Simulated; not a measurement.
# Run report: CH2BBr, single-point calculation

CH2BBr, computed with RKS wB97M-V/def2-TZVPP.

The geometry is a minimum found at another level. The geometry comes from this level: PBE0-D4/def2-TZVP.

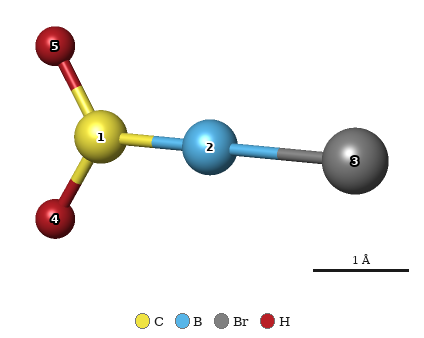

Figure 1. The input geometry (ball-and-stick view, seen at a tilt; atoms are numbered from 1 in the order of the input).

Input file
```yaml
crystal:
  periodic: [false, false, false]
  atoms:
    - {symbol: C, position_ang: [-0.263034, 0.524812, -0.356782]}
    - {symbol: B, position_ang: [0.264242, -0.527816, 0.358559]}
    - {symbol: Br, position_ang: [0.966294, -1.928268, 1.310853]}
    - {symbol: H, position_ang: [-1.220032, 0.970304, -0.106889]}
    - {symbol: H, position_ang: [0.252530, 0.960968, -1.205742]}
basis:
  gaussian: {orbitals: def2-TZVPP}
hamiltonian: {xc: {name: wB97M-V}}
```

Command:
```bash
dft run in.yaml --threads 2 --pin off --events-out ev --progress --plain --max-ram 4352MiB
```

The program's output
```
Functional definition: wB97M-V
  name "wB97M-V"
  cite "Mardirossian & Head-Gordon, J. Chem. Phys. 144, 214110 (2016) doi:10.1063/1.4952647"
  cite "Becke, J. Chem. Phys. 107, 8554 (1997) doi:10.1063/1.475007"
  cite "Vydrov & Van Voorhis, J. Chem. Phys. 133, 244103 (2010) doi:10.1063/1.3521275"
  # Of w^i u^j: cxij and so on, Table III.
  parameter omega = 0.3/bohr
  parameter cx = 0.15
  parameter cx01 = 1.007
  parameter cx10 = 0.259
  parameter css00 = 0.443
  parameter css04 = -1.437
  parameter css10 = -4.535
  parameter css20 = -3.390
  parameter css43 = 4.278
  parameter cos00 = 1.000
  parameter cos10 = 1.358
  parameter cos20 = 2.924
  parameter cos21 = -8.812
  parameter cos60 = -1.390
  parameter cos61 = 9.142
  parameter b = 6.0
  parameter c = 0.01
  gx(w, u) = 1 - cx + cx01*u + cx10*w
  gss(w, u) = css00 + css04*u^4 + css10*w + css20*w^2 + css43*w^4*u^3
  gos(w, u) = cos00 + cos10*w + (cos20 + cos21*u)*w^2 + (cos60 + cos61*u)*w^6
  exchange = spin_sum(e_x_unif_sr(omega)*gx(b97_w, b97_u_x)) + cx*exact_x_sr(omega) + exact_x_lr(omega)
  correlation = spin_sum(e_c_pw_mod_same_spin*gss(b97_w, b97_u_same))
      + integral(e_c_pw_mod_opposite_spin*gos(b97_w_opposite, b97_u_opposite)) + vv10(b, c)
875 factors; their error is unknown
177 factors; integrals over basis functions are off by at most 5.1e-5 eV
mean field evaluation 1: about -71781.7312 eV, gradient 4.7e1 eV
mean field evaluation 2: about -71782.1288 eV, gradient 4.4e1 eV
mean field evaluation 4: about -71786.9649 eV, gradient 1.6e0 eV
mean field evaluation 8: about -71786.9767 eV, gradient 5.9e-2 eV
mean field evaluation 16: about -71787.2251 eV, gradient 8.0e-5 eV
mean field -71787.22510807 eV, -2638.1318635929 hartree, gradient 8.0e-5 eV, S^2 0.000000; 0 other end points of the search recorded, 0 dependent functions left out
reference -71787.22514748 eV, -2638.1318650410 hartree; 24, 24 occupied and 114, 114 virtual orbitals, 875 factors
Total energy: -71787.22514748 eV, -2638.1318650410 hartree
```

Key numbers

```csv
quantity,value
outcome,converged
total energy,−71787.2251 eV
SCF solution under orbital rotations,stable
hardware,"2 threads of Arm Neoverse V2, 95 GiB of memory available, shared host"
wall time,5 s (CPU time 9.6 s)
peak memory,0.31 GiB
```
